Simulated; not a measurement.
# P: candidate structures

Aim: relax 3 candidate structures of P by the same steps and rank them by energy.

Computed with an electronic-structure code (DFT PBEsol, scalar-relativistic, plane waves, PAW, unless a step's input says otherwise).

## 1. Starting point

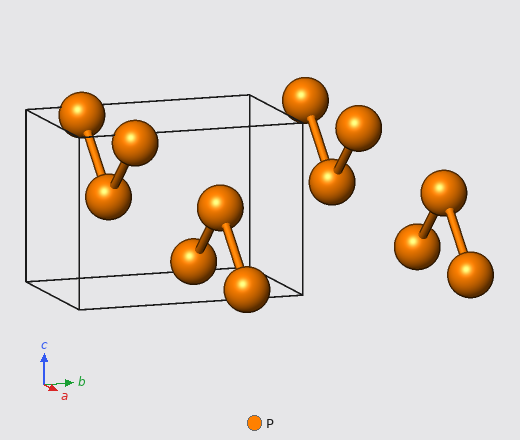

Start, viewed slightly off an axis; phosphorus orange. 1×2×1 cells are drawn. The cell drawn here is the conventional one.

Coordinates:

```
CELL_PARAMETERS angstrom
-1.69151 2.51517 1.85894
1.69151 -2.51517 1.85894
1.69151 2.51517 -1.85894
ATOMIC_POSITIONS crystal
P 0.80331 0.05331 0.75000
P 0.19669 0.94669 0.25000
```

This is candidate A: structure listed in a database for this formula (Imma, No. 74).

## 2. Quick check of gap, pressure and forces (candidate A)

The input, input.yaml:

```yaml
crystal:
  lattice:
    - [-1.6915100431, 2.5151650373, 1.8589441358]
    - [1.6915100431, -2.5151650373, 1.8589441358]
    - [1.6915100431, 2.5151650373, -1.8589441358]
  atoms:
    - { symbol: P, position: [0.80330911, 0.05330911, 0.75] }
    - { symbol: P, position: [0.19669089, 0.94669089, 0.25] }
basis:
  ecutwfc: 420
kpoints:
  mp_grid: { grid: [8, 8, 8] }
hamiltonian:
  xc: pbesol
scf:
  occupations: { method: gaussian, width: 0.1 }
  lower_state_search: "off"
output:
  forces: true
  stress: true
  eigenvalues: true
```

Log, cut to the lines that bear on the results:

```text
Warning: RAYON_NUM_THREADS=1 ignored (pool sized by the plan → 1); use --threads N
[...]
Pseudopotentials: kind: paw
Pseudopotential: P, paw, valence charge 5, recommended cutoff 420 eV (normal), P.paw
Functional definition: PBEsol
[...]
Crystal: 2 atoms, lattice volume = 31.635 Å³
Basis set: ecut = 420 eV, 607 PW (Γ), exchange–correlation on 48×48×48 points (8 copies of the dense FFT grid, shifted against one another)
Bands: 9, of which v1, the nominal top of the filled ones, is band 5 counted from 1 (4 counted from 0)
Symmetry: 8 space group operations
Space group: Imma (ITA 74), of the structure as read, at distance tolerance 3.2e-5 Å
k-points: 95 of 512
[...]
SCF converged after 6 iterations
Free energy (F): -1480.119171 eV
[...]
E sigma→0 (E₀):  -1480.118611 eV
Entropy (-TS):   -0.001119 eV (-0.559 meV/atom)
Fermi energy:    10.280508 eV
[...]
--- Forces (eV/Å), atoms counted from 1 ---
  atom   1  P      0.00000000     0.00000000    -0.39335693
  atom   2  P      0.00000000     0.00000000     0.39335693
[...]
--- Stress (GPa, compression-positive) ---
       -0.184370       0.000000       0.000000
        0.000000      -1.150614       0.000000
        0.000000       0.000000      -1.208964
  P = ⅓ Tr σ = -0.8480 GPa (-8.480 kbar)
--- Band table (eV; the first three rows and the last of 95) ---
  k-point 0: bands = ["-6.2301", "7.0835", "7.1691", "7.3497", "8.0140", "11.6074", "12.5161", "14.3408", "15.2556"]
[...]
```

Run time: 2.8 s. Hardware: 1 thread of an x86-64 CPU, shared host; peak memory 0.36 GiB.

From the probe: pressure -0.8 GPa, largest force 0.39 eV/Å, gap on this mesh none (metal). The gap decides the next run's mesh: 22×22×22 points.

## 3. Relaxing cell and atoms (candidate A)

Edit input.yaml of step 2 so:

```diff
@@ -11,3 +11,3 @@
 kpoints:
-  mp_grid: { grid: [8, 8, 8] }
+  mp_grid: { grid: [22, 22, 22] }
 hamiltonian:
@@ -16,3 +16,2 @@
   occupations: { method: gaussian, width: 0.1 }
-  lower_state_search: "off"
 output:
@@ -21 +20,6 @@
   eigenvalues: true
+relax:
+  adjacent_minimum: "off"
+  f_tol: 0.01
+  max_steps: 80
+  cell: { stress_tol: 0.05 }
```

Log:

```text
Warning: RAYON_NUM_THREADS=1 ignored (pool sized by the plan → 1); use --threads N
Engine: dft, x86_64-unknown-linux-gnu
Pseudopotentials: kind: paw
Pseudopotential: P, paw, valence charge 5, recommended cutoff 420 eV (normal), P.paw
Functional definition: PBEsol
  exchange = pbesol_x
  correlation = pbesol_c
Crystal: 2 atoms, lattice volume = 31.635 Å³
Basis set: ecut = 420 eV, 607 PW (Γ), exchange–correlation on 48×48×48 points (8 copies of the dense FFT grid, shifted against one another)
Bands: 9, of which v1, the nominal top of the filled ones, is band 5 counted from 1 (4 counted from 0)
Symmetry: 8 space group operations
Space group: Imma (ITA 74), of the structure as read, at distance tolerance 3.2e-5 Å
k-points: 1530 of 10648
Non-local potential: P, projectors of the file, l = 0: 2, l = 1: 2, l = 2: 2
PAW form: soft (Blöchl's): semilocal exchange-correlation on the pseudo side does not see the compensation charge
PAW frozen core: P, regenerated for the run's functional, and the local potential with it (the file was generated under x = pbe(κ = 0.804, μ = 0.2195149727645171), c = pbe(β = 0.06672455060314922))
PAW one-centre angular grid: P, 110 points (default); XC on 64 Gauss nodes
Initial density: superposition of atomic densities (neutral atoms: chi_scale 0, normalization atom), corrected by the library's trained network
Initial wavefunctions: pseudopotential atomic-orbital guess
Functional: x = pbesol(κ = 0.804, μ = 0.12345679012345678), c = pbesol(β = 0.046)
SCF iter   1: F=—  HF=-1480.111583 eV  |F-HF|=—  |Δ(HF+E_count)|=         —  Δρ=2.75e-3  dr2=1.74e-3  ethr=1.77e-3  ⟨swp⟩=6.3  Hψ=120250  notcnv=0
preconditioner: auto → none  [metal: Δε(μ)=0.016 eV  Ē_g=10.924 eV  σ=0.100 eV  W_gap=0.09  n_scr=8 (ndim 8)  ℏωp=20.9 eV  f_vac=0.000  D(μ)=0.20/eV (n_scr^D=0)  sad-step TF]
SCF iter   2: F=—  HF=-1480.111208 eV  |F-HF|=—  |Δ(HF+E_count)|=   3.74e-4  Δρ=1.48e-3  dr2=4.77e-4  ethr=1.74e-5  ⟨swp⟩=2.0  Hψ=31898  notcnv=0
SCF iter   3: F=—  HF=-1480.111204 eV  |F-HF|=—  |Δ(HF+E_count)|=   4.57e-6  Δρ=3.65e-4  dr2=5.96e-5  ethr=4.77e-6  ⟨swp⟩=2.1  Hψ=21510  notcnv=0
SCF iter   4: F=—  HF=-1480.111181 eV  |F-HF|=—  |Δ(HF+E_count)|=   2.23e-5  Δρ=1.12e-4  dr2=5.10e-6  ethr=5.96e-7  ⟨swp⟩=2.2  Hψ=19518  notcnv=0
iter 5 did not close the SCF: its close was put off for the readings that it lacked (scf_convergence_deferred on its scf_iter line)
SCF iter   5: F=-1480.111179 eV  HF=-1480.111179 eV  |F-HF|=3.66e-8  |Δ(HF+E_count)|=   2.40e-6  Δρ=1.28e-5  dr2=4.95e-8  ethr=5.10e-8  ⟨swp⟩=2.3  Hψ=20371  notcnv=0
SCF iter   6: F=-1480.111179 eV  HF=-1480.111179 eV  |F-HF|=6.88e-9  |Δ(HF+E_count)|=   1.62e-8  Δρ=5.38e-6  dr2=1.01e-8  ethr=4.95e-10  ⟨swp⟩=4.7  Hψ=81538  notcnv=0
SCF 1 converged in 6 iterations: F = -1480.111179 eV  dr2 = 1.01e-8
relax step   1: F+E_penalty+E_count = -1480.11117883 eV  Δ(F+E_penalty+E_count) = +0.000e0 eV  max|allowed force component| = 4.110e-1 eV/Å  Δτ_max = 0.0000 Å  P = -0.765 GPa  Ω = 31.635 Å³  (6 SCF iters, dr2 threshold 1.00e-7 eV, accepted)
Crystal: 2 atoms, lattice volume = 30.914 Å³
Basis set: ecut = 420 eV, 587 PW (Γ), exchange–correlation on 48×48×48 points (8 copies of the dense FFT grid, shifted against one another)
Initial density: handed on by an earlier stage of this run
Initial wavefunctions: those handed on with the density
iter 1 solved again at ethr=7.62e-6 eV; its pass at ethr=3.10e-3 eV (dr2=7.62e-4 eV) is discarded
SCF iter   1: F=—  HF=-1480.126951 eV  |F-HF|=—  |Δ(HF+E_count)|=         —  Δρ=2.02e-3  dr2=7.69e-4  ethr=7.62e-6  ⟨swp⟩=2.1  Hψ=132965  notcnv=0
preconditioner: auto → none  [metal: Δε(μ)=0.006 eV  Ē_g=11.035 eV  σ=0.100 eV  W_gap=0.03  n_scr=8 (ndim 8)  ℏωp=21.1 eV  f_vac=0.000  D(μ)=0.26/eV (n_scr^D=0)]
SCF iter   2: F=—  HF=-1480.126794 eV  |F-HF|=—  |Δ(HF+E_count)|=   1.56e-4  Δρ=8.71e-4  dr2=1.24e-4  ethr=7.62e-6  ⟨swp⟩=1.8  Hψ=17776  notcnv=0
SCF iter   3: F=—  HF=-1480.126786 eV  |F-HF|=—  |Δ(HF+E_count)|=   8.42e-6  Δρ=1.32e-4  dr2=3.25e-6  ethr=1.24e-6  ⟨swp⟩=1.1  Hψ=14514  notcnv=0
iter 4 did not close the SCF: its close was put off for the readings that it lacked (scf_convergence_deferred on its scf_iter line)
SCF iter   4: F=-1480.126786 eV  HF=-1480.126786 eV  |F-HF|=6.81e-9  |Δ(HF+E_count)|=   4.85e-8  Δρ=1.51e-5  dr2=5.80e-8  ethr=3.25e-8  ⟨swp⟩=2.3  Hψ=20651  notcnv=0
iter 5 did not close the SCF: its close was put off for the readings that it lacked (scf_convergence_deferred on its scf_iter line)
SCF iter   5: F=-1480.126786 eV  HF=-1480.126786 eV  |F-HF|=1.24e-10  |Δ(HF+E_count)|=  8.09e-10  Δρ=1.60e-6  dr2=5.12e-10  ethr=5.80e-10  ⟨swp⟩=2.6  Hψ=21849  notcnv=0
SCF iter   6: F=-1480.126786 eV  HF=-1480.126786 eV  |F-HF|=1.07e-11  |Δ(HF+E_count)|=  1.83e-10  Δρ=2.53e-7  dr2=1.95e-11  ethr=5.12e-12  ⟨swp⟩=2.7  Hψ=69838  notcnv=0
SCF 2 converged in 6 iterations: F = -1480.126786 eV  dr2 = 1.95e-11
relax step   2: F+E_penalty+E_count = -1480.12678596 eV  Δ(F+E_penalty+E_count) = -1.561e-2 eV  max|allowed force component| = 2.298e-1 eV/Å  Δτ_max = 0.0221 Å  P = -0.119 GPa  Ω = 30.914 Å³  energy of the carried Pulay correction = +1.676e-4 eV  (6 SCF iters, dr2 threshold 2.00e-7 eV, accepted)
Crystal: 2 atoms, lattice volume = 30.013 Å³
Basis set: ecut = 420 eV, 573 PW (Γ), exchange–correlation on 48×48×48 points (8 copies of the dense FFT grid, shifted against one another)
iter 1 solved again at ethr=2.45e-5 eV; its pass at ethr=3.10e-3 eV (dr2=2.45e-3 eV) is discarded
SCF iter   1: F=—  HF=-1480.139403 eV  |F-HF|=—  |Δ(HF+E_count)|=         —  Δρ=3.68e-3  dr2=2.44e-3  ethr=2.45e-5  ⟨swp⟩=1.4  Hψ=136574  notcnv=0
preconditioner: auto → none  [metal: Δε(μ)=0.007 eV  Ē_g=11.173 eV  σ=0.100 eV  W_gap=0.04  n_scr=8 (ndim 8)  ℏωp=21.4 eV  f_vac=0.000  D(μ)=0.43/eV (n_scr^D=0)]
SCF iter   2: F=—  HF=-1480.138944 eV  |F-HF|=—  |Δ(HF+E_count)|=   4.59e-4  Δρ=1.71e-3  dr2=4.52e-4  ethr=2.44e-5  ⟨swp⟩=1.1  Hψ=13878  notcnv=0
SCF iter   3: F=—  HF=-1480.138883 eV  |F-HF|=—  |Δ(HF+E_count)|=   6.01e-5  Δρ=1.44e-4  dr2=5.65e-6  ethr=4.52e-6  ⟨swp⟩=1.2  Hψ=14114  notcnv=0
SCF iter   4: F=—  HF=-1480.138883 eV  |F-HF|=—  |Δ(HF+E_count)|=   1.91e-7  Δρ=2.47e-5  dr2=1.43e-7  ethr=5.65e-8  ⟨swp⟩=2.4  Hψ=20903  notcnv=0
iter 5 did not close the SCF: its close was put off for the readings that it lacked (scf_convergence_deferred on its scf_iter line)
SCF iter   5: F=-1480.138883 eV  HF=-1480.138883 eV  |F-HF|=8.12e-10  |Δ(HF+E_count)|=   1.60e-8  Δρ=4.12e-6  dr2=2.25e-9  ethr=1.43e-9  ⟨swp⟩=2.5  Hψ=22054  notcnv=0
SCF iter   6: F=-1480.138883 eV  HF=-1480.138883 eV  |F-HF|=2.61e-11  |Δ(HF+E_count)|=  9.26e-10  Δρ=5.76e-7  dr2=3.60e-11  ethr=2.25e-11  ⟨swp⟩=3.3  Hψ=65966  notcnv=0
SCF 3 converged in 6 iterations: F = -1480.138883 eV  dr2 = 3.60e-11
relax step   3: F+E_penalty+E_count = -1480.13888328 eV  Δ(F+E_penalty+E_count) = -1.210e-2 eV  max|allowed force component| = 1.107e-2 eV/Å  Δτ_max = 0.0329 Å  P = +0.004 GPa  Ω = 30.013 Å³  energy of the carried Pulay correction = +3.825e-4 eV  (6 SCF iters, dr2 threshold 2.00e-7 eV, accepted)
Step cancelled. What follows is not a result of the run: it is the report of the last solve that finished, which converged after 6 SCF iterations.
Free energy (F): -1480.138883 eV
Harris-Foulkes:  -1480.138883 eV  (|F-HF|=2.61e-11)
Internal energy: -1480.136732 eV  (E = F + TS)
E sigma→0 (E₀):  -1480.137808 eV
Entropy (-TS):   -0.002151 eV (-1.076 meV/atom)
Fermi energy:    10.878636 eV
--- Per-component energies (eV) ---
  E_band       = 38.031700
  E_kinetic    = 142.572275
  E_local      = -59.836786  (includes V_loc(G=0)·N_el)
  E_nonlocal   = 67.423172
  E_hartree    = 13.119921
  E_xc         = -123.328823
  E_vxc        = -123.208652  (∫ρ·V_xc dr)
  E_paw        = -1108.066708  (= ΣΔE_a)
  E_vpaw       = -15.158149  (= ΣTr[D̂ρ^β])
  E_aug_tail   = 0.000005  (compensation charges beyond the density's cutoff)
  E_ewald      = -412.111980
  E_core_change = 0.092192  (= ΣΔE_core)
  E_smearing   = -0.002151  (= −TS)
  E_closure    = 0.000000  (closes the sum)
  Σ components = -1480.138883   (vs F -1480.138883, Δ=0.00e0)
--- Forces (eV/Å), atoms counted from 1 ---
  atom   1  P      0.00000000     0.00000000    -0.01106930
  atom   2  P     -0.00000000     0.00000000     0.01106930
  max |Σ_I F_I| component: 0.00e0 eV/Å
--- Stress (GPa, compression-positive) ---
       -0.527452       0.000000       0.000000
        0.000000       1.313398      -0.000000
        0.000000      -0.000000      -0.889811
  P = ⅓ Tr σ = -0.0346 GPa (-0.346 kbar)
--- Band table (eV; the first three rows and the last of 1530) ---
  k-point 0: bands = ["-5.8170", "8.0833", "8.2608", "8.4926", "8.5480", "13.3508", "13.7260", "15.2457", "15.5123"]
  k-point 1: bands = ["-5.7815", "7.6037", "8.0697", "8.3841", "9.1673", "13.3632", "13.7977", "15.0649", "15.5125"]
  k-point 2: bands = ["-5.6750", "6.6935", "8.0329", "8.3257", "9.7106", "13.3600", "13.9337", "14.6217", "15.4669"]
  k-point 1529: bands = ["-1.8099", "2.0540", "3.0371", "5.3537", "5.4961", "11.0167", "17.9851", "19.0079", "19.9032"]
End of that report.
Error: SIGTERM received: cancelled by the caller after 3 completed ionic steps
```

It took 2.4 min on 1 thread of an x86-64 CPU, shared host.

Time ran out before the run ended; nothing from it is used below.

## 4. Candidate B: structure listed in a database for this formula (R-3m, No. 166)

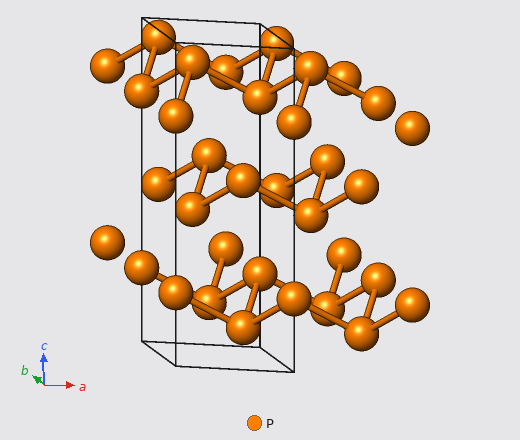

The start of candidate B, seen slightly off an axis (phosphorus orange); 2×2×1 cells, with atoms on the faces drawn twice.

```
CELL_PARAMETERS angstrom
1.72573 0.99635 3.12968
-1.72573 0.99635 3.12968
0.00000 -1.99270 3.12968
ATOMIC_POSITIONS crystal
P 0.22708 0.22708 0.22708
P 0.77292 0.77292 0.77292
```

## 5. A first look at the start (candidate B)

The input, input.yaml:

```yaml
crystal:
  lattice:
    - [1.725725178, 0.9963478961, 3.1296800121]
    - [-1.725725178, 0.9963478961, 3.1296800121]
    - [0.0, -1.9926957921, 3.1296800121]
  atoms:
    - { symbol: P, position: [0.22708025, 0.22708025, 0.22708025] }
    - { symbol: P, position: [0.77291975, 0.77291975, 0.77291975] }
basis:
  ecutwfc: 420
kpoints:
  mp_grid: { grid: [6, 6, 6] }
hamiltonian:
  xc: pbesol
scf:
  occupations: { method: gaussian, width: 0.1 }
  lower_state_search: "off"
output:
  forces: true
  stress: true
  eigenvalues: true
```

Log, cut to the lines that bear on the results:

```text
[...]
SCF converged after 7 iterations
Free energy (F): -1480.148446 eV
[...]
E sigma→0 (E₀):  -1480.147610 eV
Entropy (-TS):   -0.001670 eV (-0.835 meV/atom)
Fermi energy:    10.183725 eV
[...]
--- Forces (eV/Å), atoms counted from 1 ---
  atom   1  P      0.00000000     0.00000000     0.06647851
  atom   2  P      0.00000000    -0.00000000    -0.06647851
[...]
--- Stress (GPa, compression-positive) ---
       -1.540171       0.000000      -0.000000
        0.000000      -1.540171      -0.000000
        0.000000      -0.000000      -3.079203
  P = ⅓ Tr σ = -2.0532 GPa (-20.532 kbar)
--- Band table (eV; the first three rows and the last of 32) ---
  k-point 0: bands = ["-6.3866", "6.5491", "6.9847", "7.2636", "7.2636", "11.4433", "12.7603", "12.7603", "15.8544"]
[...]
```

It took 1.4 s on 1 thread of an x86-64 CPU, shared host; peak memory 0.32 GiB.

Read-out: pressure -2.1 GPa, largest force 0.07 eV/Å, gap on this mesh none (metal). The gap decides the next run's mesh: 21×21×21 points.

[end of part 1 of 4]
